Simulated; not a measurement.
## Single-point calculation, with input and output: LaIrSi3

LaIrSi3 (I4mm, 5 atoms in the cell), computed with DFT, PBE, plane waves, PAW, no spin polarisation.

The structure derives from an entry of the Crystallography Open Database. Some settings of this run were made unusual or wrong on purpose. Figures and captions count atoms from 1; the log counts them from 0 in places.

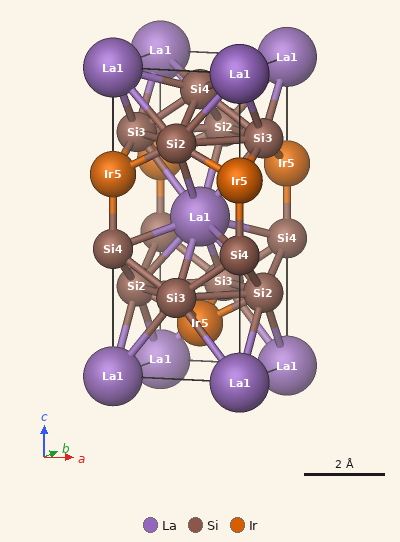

**Figure 1.** The input geometry (ball-and-stick view of the cell 2 times as large as that of the calculation, set on its symmetry axes, seen slightly off an axis; atoms are numbered from 1 in the order of the input). An atom can appear more than once, as a periodic image.

Input file
```yaml
crystal:
  lattice:
    - [-1.70922398, 1.70922398, 3.94109628]
    - [1.70922398, -1.70922398, 3.94109628]
    - [1.70922398, 1.70922398, -3.94109628]
  atoms:
    - { symbol: La, position: [-0.001055610789288, -0.001055610789288, 2.778348524158e-34] }
    - { symbol: Si, position: [0.7627625296403, 0.2627625296403, 0.5] }
    - { symbol: Si, position: [0.2627625296403, 0.7627625296403, 0.5] }
    - { symbol: Si, position: [0.4115155587236, 0.4115155587236, -1.272847429615e-33] }
    - { symbol: Ir, position: [0.6535149927851, 0.6535149927851, 1.039931050928e-34] }
basis:
  ecutwfc: 420
  ecutrho_ratio: 4
kpoints:
  mp_grid: { grid: [8, 8, 8] }
hamiltonian:
  xc: pbe
scf:
  occupations: { method: gaussian, width: 0.05 }
  max_iter: 60
output:
  forces: true
  stress: true
```

Launched with:
```bash
dft run input.yaml --threads 8 --pin off --max-ram 12288MiB --backend cpu --events-out ev --progress --plain --runs-dir out
```

Output
```
Engine: dft, aarch64-unknown-linux-gnu
Pseudopotentials: kind: paw
Pseudopotential: La, paw, valence charge 11, recommended cutoff 420 eV (normal), La.paw
Pseudopotential: Si, paw, valence charge 4, recommended cutoff 420 eV (normal), Si.paw
Pseudopotential: Ir, paw, valence charge 17, recommended cutoff 420 eV (normal), Ir.paw
Functional definition: PBE
  parameter kappa = 0.804
  parameter beta = 0.06672455060314922
  exchange = pbe_x(kappa = kappa, mu = beta*pi^2/3)
  correlation = pbe_c(beta = beta)
Crystal: 5 atoms, lattice volume = 46.055 Å³
Basis set: ecut = 420 eV, 893 PW (Γ), exchange–correlation on 64×64×64 points (8 copies of the dense FFT grid, shifted against one another)
Bands: 25, of which v1, the nominal top of the filled ones, is band 20 counted from 1 (19 counted from 0)
Symmetry: 8 space group operations
Space group: I4mm (ITA 107), of the structure as read, at distance tolerance 3.6e-5 Å
k-points: 59 of 512 (time reversal used)
Non-local potential: La, projectors of the file, l = 0: 3, l = 1: 2, l = 2: 2, l = 3: 3
Non-local potential: Si, projectors of the file, l = 0: 2, l = 1: 2, l = 2: 2
Non-local potential: Ir, projectors of the file, l = 0: 3, l = 1: 2, l = 2: 2, l = 3: 1
PAW form: soft (Blöchl's): semilocal exchange-correlation on the pseudo side does not see the compensation charge
PAW one-centre angular grid: La, 590 points (default); XC on 64 Gauss nodes
PAW one-centre angular grid: Si, 110 points (default); XC on 64 Gauss nodes
PAW one-centre angular grid: Ir, 590 points (default); XC on 64 Gauss nodes
Initial density: superposition of atomic densities (neutral atoms: chi_scale 0, normalization atom), corrected by the library's trained network
Initial wavefunctions: pseudopotential atomic-orbital guess
Functional: x = pbe(κ = 0.804, μ = 0.2195149727645171), c = pbe(β = 0.06672455060314922)
SCF iter   1: F=—  HF=-20067.251988 eV  |F-HF|=—  |Δ(HF+E_count)|=         —  Δρ=2.29e-2  dr2=1.96e-1  ethr=1.77e-3  ⟨swp⟩=6.7  Hψ=8236  notcnv=0
preconditioner: auto → Kerker (q_TF=auto, 2.665 Å⁻¹)  [metal: Δε(μ)=0.007 eV  Ē_g=11.634 eV  σ=0.050 eV  W_gap=0.07  n_scr=14 (ndim 8)  ℏωp=30.0 eV  f_vac=0.000  D(μ)=2.73/eV (n_scr^D=32)]
SCF iter   2: F=—  HF=-20067.197313 eV  |F-HF|=—  |Δ(HF+E_count)|=   5.47e-2  Δρ=1.29e-2  dr2=5.96e-2  ethr=4.90e-4  ⟨swp⟩=2.6  Hψ=2336  notcnv=0  defer=42
SCF iter   3: F=—  HF=-20067.176810 eV  |F-HF|=—  |Δ(HF+E_count)|=   2.05e-2  Δρ=1.75e-3  dr2=1.16e-3  ethr=1.49e-4  ⟨swp⟩=2.9  Hψ=2621  notcnv=0  defer=42
SCF iter   4: F=—  HF=-20067.176545 eV  |F-HF|=—  |Δ(HF+E_count)|=   2.65e-4  Δρ=3.83e-4  dr2=4.81e-5  ethr=2.89e-6  ⟨swp⟩=2.0  Hψ=2794  notcnv=0  defer=42
SCF iter   5: F=—  HF=-20067.176557 eV  |F-HF|=—  |Δ(HF+E_count)|=   1.28e-5  Δρ=8.16e-5  dr2=2.70e-6  ethr=1.20e-7  ⟨swp⟩=2.4  Hψ=2622  notcnv=0  defer=42
SCF iter   6: F=-20067.176557 eV  HF=-20067.176557 eV  |F-HF|=4.13e-8  |Δ(HF+E_count)|=   1.25e-8  Δρ=1.37e-5  dr2=9.03e-8  ethr=2.50e-10  ⟨swp⟩=4.2  Hψ=7283  notcnv=0
SCF 1 converged in 6 iterations: F = -20067.176557 eV  dr2 = 9.03e-8
  greatest PAW one-centre occupation: 1.017 electrons in one spin orbital (limit 2), on the Ir atom at site 4 (counted from 0), in its partial waves of l = 1
SCF converged after 6 iterations
Free energy (F): -20067.176557 eV
Harris-Foulkes:  -20067.176557 eV  (|F-HF|=4.13e-8)
Internal energy: -20067.172881 eV  (E = F + TS)
E sigma→0 (E₀):  -20067.174719 eV
Entropy (-TS):   -0.003676 eV (-0.735 meV/atom)
Fermi energy:    28.324383 eV
--- Per-component energies (eV) ---
  E_band       = 305.126430
  E_kinetic    = 1084.572579
  E_local      = -1557.382531  (includes V_loc(G=0)·N_el)
  E_nonlocal   = 280.433822
  E_hartree    = 735.156504
  E_xc         = -624.594009
  E_vxc        = -655.792227  (∫ρ·V_xc dr)
  E_paw        = -16192.520675  (= ΣΔE_a)
  E_vpaw       = -317.021959  (= ΣTr[D̂ρ^β])
  E_aug_tail   = 0.000077  (compensation charges beyond the density's cutoff)
  E_ewald      = -3792.838649
  E_smearing   = -0.003676  (= −TS)
  E_closure    = -0.000000  (closes the sum)
  Σ components = -20067.176557   (vs F -20067.176557, Δ=0.00e0)
--- Forces (eV/Å), atoms counted from 1 ---
  atom   1  La     0.00000000     0.00000000     2.58902960
  atom   2  Si     0.00000000    -0.00000000     6.80281341
  atom   3  Si     0.00000000     0.00000000     6.80281341
  atom   4  Si    -0.00000000    -0.00000000    -7.32041763
  atom   5  Ir    -0.00000000     0.00000000    -8.87454627
  max |Σ_I F_I| component: 3.07e-4 eV/Å
--- Stress (GPa, compression-positive) ---
      363.401375       0.000000       0.000000
        0.000000     363.401375       0.000000
        0.000000       0.000000     391.904025
  P = ⅓ Tr σ = 372.9023 GPa (3729.023 kbar)
```

What the run reported

- outcome: converged
- space group (tolerance 0.01 Å): I4mm (107)
- electrons treated: 40
- free energy: −20067.1766 eV
- Fermi energy: 28.324 eV
- pressure: 372.90 GPa
- largest force (length of the vector): 8.875 eV/Å
- hardware: 8 threads of Arm Neoverse V1, 24 GiB of memory available, shared host
- wall time: 1.6 s (CPU time 9.7 s)
- peak memory: 0.49 GiB

What went wrong

The input was spoiled on purpose: a lattice far too small (`crystal.lattice`). The atoms are squeezed together and the pressure is enormous. The run converged all the same; its numbers are those of the faulty input and shouldn't be used.
